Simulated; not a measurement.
## Single-point calculation, with input and output: Al

The run: single-point calculation of Al (C2/m, 2 atoms in the cell). Method and program: DFT, LDA, plane waves, PAW, no spin polarisation.

The structure derives from a Materials Project entry. Figures and captions count atoms from 1; the log counts them from 0 in places.

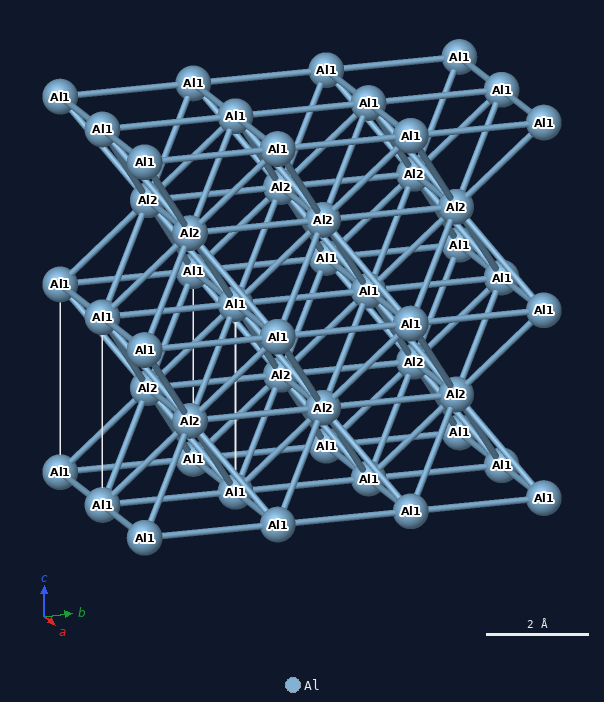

*The structure (ball-and-stick view of the reduced cell, repeated 2 × 3 × 2, seen slightly off an axis; atoms are numbered from 1 in the order of the input).*

Input
```yaml
crystal:
  lattice:
    - [3.8197363238, 0.0, 0.0102270821]
    - [0.0, 3.8197500149, 0.0]
    - [-1.9042595614, 0.0, 2.0935905778]
  atoms:
    - { symbol: Al, position: [0.0, 0.0, 0.0] }
    - { symbol: Al, position: [0.5, 0.5, 0.0] }
basis:
  ecutwfc: 420
  xc_grid: 2
kpoints:
  mp_grid: { grid: [9, 9, 16] }
hamiltonian:
  xc: lda
scf:
  occupations: { method: gaussian, width: 0.1 }
  eigensolver: { kind: davidson }
output:
  forces: true
  eigenvalues: true
  stress: true
```

Launched with:
```bash
dft run input.yaml --threads 4 --pin off --max-ram 8192MiB --backend cpu --events-out ev --progress --plain --runs-dir out
```

What the program printed
```
Engine: dft, x86_64-unknown-linux-gnu
Pseudopotentials: kind: paw
Pseudopotential: Al, paw, valence charge 3, recommended cutoff 420 eV (normal), Al.paw
Functional definition: SPW92
  exchange = slater_x
  correlation = pw_c
Crystal: 2 atoms, lattice volume = 30.621 Å³
Basis set: ecut = 420 eV, 593 PW (Γ), exchange–correlation on 54×54×40 points (8 copies of the dense FFT grid, shifted against one another)
Bands: 7, of which v1, the nominal top of the filled ones, is band 3 counted from 1 (2 counted from 0)
Symmetry: 8 space group operations
Space group: C2/m (ITA 12), of the structure as read, at distance tolerance 3.1e-5 Å
k-points: 365 of 1296
Non-local potential: Al, projectors of the file, l = 0: 2, l = 1: 2, l = 2: 1
PAW form: soft (Blöchl's): semilocal exchange-correlation on the pseudo side does not see the compensation charge
PAW frozen core: Al, regenerated for the run's functional, and the local potential with it (the file was generated under x = pbe(κ = 0.804, μ = 0.2195149727645171), c = pbe(β = 0.06672455060314922))
PAW one-centre angular grid: Al, 110 points (default); XC on 64 Gauss nodes
Initial density: superposition of atomic densities (neutral atoms: chi_scale 0, normalization atom), corrected by the library's trained network
Initial wavefunctions: pseudopotential atomic-orbital guess
Functional: x = slater, c = lda
SCF iter   1: F=—  HF=-1025.722538 eV  |F-HF|=—  |Δ(HF+E_count)|=         —  Δρ=3.55e-3  dr2=3.63e-3  ethr=1.77e-3  ⟨swp⟩=9.2  Hψ=15865  notcnv=2
preconditioner: auto → none  [metal: Δε(μ)=0.009 eV  Ē_g=9.350 eV  σ=0.100 eV  W_gap=0.05  n_scr=2 (ndim 8)  ℏωp=16.4 eV  f_vac=0.000  D(μ)=0.48/eV (n_scr^D=2)  sad-step TF]
SCF iter   2: F=—  HF=-1025.721713 eV  |F-HF|=—  |Δ(HF+E_count)|=   8.25e-4  Δρ=2.19e-3  dr2=1.45e-3  ethr=6.05e-5  ⟨swp⟩=2.6  Hψ=4398  notcnv=0  defer=26
iter 3 solved again at ethr=8.78e-8 eV; its pass at ethr=2.42e-5 eV (dr2=5.27e-6 eV) is discarded
SCF iter   3: F=—  HF=-1025.721120 eV  |F-HF|=—  |Δ(HF+E_count)|=   5.93e-4  Δρ=1.25e-4  dr2=3.55e-6  ethr=8.78e-8  ⟨swp⟩=4.9  Hψ=10214  notcnv=1  defer=2
eigensolver tolerance schedule: the retry pair's looser diagonalisation over-reported the residual by 0.48 of it (diagonalisation noise at 0.48 of the residual, at the tolerance the schedule requests for it); recorded, not acted on — ethr = c·dr2/N_el stays at c = 1.0e-1
iter 4 did not close the SCF: its close was put off for the readings that it lacked (scf_convergence_deferred on its scf_iter line)
SCF iter   4: F=-1025.721117 eV  HF=-1025.721117 eV  |F-HF|=1.70e-8  |Δ(HF+E_count)|=   3.37e-6  Δρ=6.03e-6  dr2=4.98e-9  ethr=5.92e-8  ⟨swp⟩=2.0  Hψ=3695  notcnv=0  defer=4
iter 5 did not close the SCF: its close was put off for the readings that it lacked (scf_convergence_deferred on its scf_iter line)
SCF iter   5: F=-1025.721117 eV  HF=-1025.721117 eV  |F-HF|=8.41e-10  |Δ(HF+E_count)|=   1.80e-8  Δρ=2.64e-6  dr2=1.89e-9  ethr=8.31e-11  ⟨swp⟩=5.1  Hψ=6694  notcnv=2  defer=2
SCF iter   6: F=-1025.721117 eV  HF=-1025.721117 eV  |F-HF|=4.55e-13  |Δ(HF+E_count)|=  7.59e-10  Δρ=1.09e-7  dr2=2.39e-12  ethr=3.15e-11  ⟨swp⟩=2.0  Hψ=3706  notcnv=0  defer=4
the search or the solves at the SCF's close seem to have found levels that the self-consistency loop had missed (the run counts 8). By its estimate they hold under 1e-12 electrons; where the run keeps them, the occupations were computed again with them
SCF 1 converged in 6 iterations: F = -1025.721117 eV  dr2 = 2.39e-12
  Residual-converged pass: ⟨swp⟩=2.1  Hψ=3670  notcnv=0  max |occ|·‖R‖ = 6.6e-6 eV (tolerance 6.7e-6 eV)  dr2=6.53e-12  dr2_onsite=8.38e-13  max |Δocc| = 2.5e-9
  greatest PAW one-centre occupation: 0.462 electrons in one spin orbital (limit 2), on the Al atom at site 1 (counted from 0), in its partial waves of l = 0
```

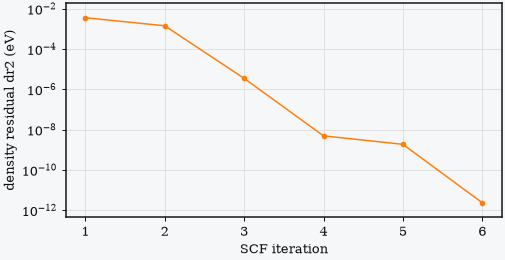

*Convergence of the self-consistent field: density residual dr2 against the SCF iteration.*

The residual falls at every step.

```
SCF converged after 6 iterations
Free energy (F): -1025.721117 eV
Harris-Foulkes:  -1025.721117 eV  (|F-HF|=4.55e-13)
Internal energy: -1025.718702 eV  (E = F + TS)
E sigma→0 (E₀):  -1025.719910 eV
Entropy (-TS):   -0.002414 eV (-1.207 meV/atom)
Fermi energy:    8.534544 eV
--- Per-component energies (eV) ---
  E_band       = 23.495979
  E_kinetic    = 47.997863
  E_local      = 20.788042  (includes V_loc(G=0)·N_el)
  E_nonlocal   = 22.361380
  E_hartree    = 0.221403
  E_xc         = -79.692486
  E_vxc        = -59.869048  (∫ρ·V_xc dr)
  E_paw        = -886.797124  (= ΣΔE_a)
  E_vpaw       = -8.225056  (= ΣTr[D̂ρ^β])
  E_aug_tail   = -0.000008  (compensation charges beyond the density's cutoff)
  E_ewald      = -150.709205
  E_core_change = 0.111433  (= ΣΔE_core)
  E_smearing   = -0.002414  (= −TS)
  E_closure    = 0.000000  (closes the sum)
  Σ components = -1025.721117   (vs F -1025.721117, Δ=0.00e0)
--- Forces (eV/Å), atoms counted from 1 ---
  atom   1  Al     0.00000000    -0.00000000    -0.00000000
  atom   2  Al     0.00000000     0.00000000    -0.00000000
  max |Σ_I F_I| component: 5.92e-31 eV/Å
--- Stress (GPa, compression-positive) ---
        5.348402       0.000000       0.020381
        0.000000       5.689768       0.000000
        0.020381       0.000000      -0.013593
  P = ⅓ Tr σ = 3.6749 GPa (36.749 kbar)
--- Band table (eV; the first three rows and the last of 365) ---
  k-point 0: bands = ["-3.0869", "5.9626", "7.5626", "13.5419", "13.5557", "14.2785", "17.6179"]
  k-point 1: bands = ["-2.9560", "6.0804", "7.6846", "11.7659", "13.5087", "15.5810", "18.5655"]
  k-point 2: bands = ["-2.5640", "6.4339", "8.0418", "10.2207", "12.2085", "17.8414", "18.8867"]
  k-point 364: bands = ["1.6621", "2.7375", "5.6142", "6.6637", "15.5915", "16.5459", "19.2637"]
```

Results in brief

```json
{"quantity": "outcome", "value": "converged"}
{"quantity": "space group (tolerance 0.01 Å)", "value": "C2/m (12)"}
{"quantity": "electrons treated", "value": "6"}
{"quantity": "free energy", "value": "−1025.7211 eV"}
{"quantity": "Fermi energy", "value": "8.535 eV"}
{"quantity": "gap on the k-point mesh", "value": "none (metallic)"}
{"quantity": "pressure", "value": "3.67 GPa"}
{"quantity": "largest force (length of the vector)", "value": "under 0.001 eV/Å"}
{"quantity": "hardware", "value": "4 threads of Intel Xeon @ 2.50GHz (Skylake/Cascade Lake), 192 GiB of memory available, shared host"}
{"quantity": "wall time", "value": "3 s (CPU time 9.2 s)"}
{"quantity": "peak memory", "value": "0.39 GiB"}
```

Settings chosen away from the usual ones: basis.xc_grid set to 2; scf.eigensolver.kind set to davidson.
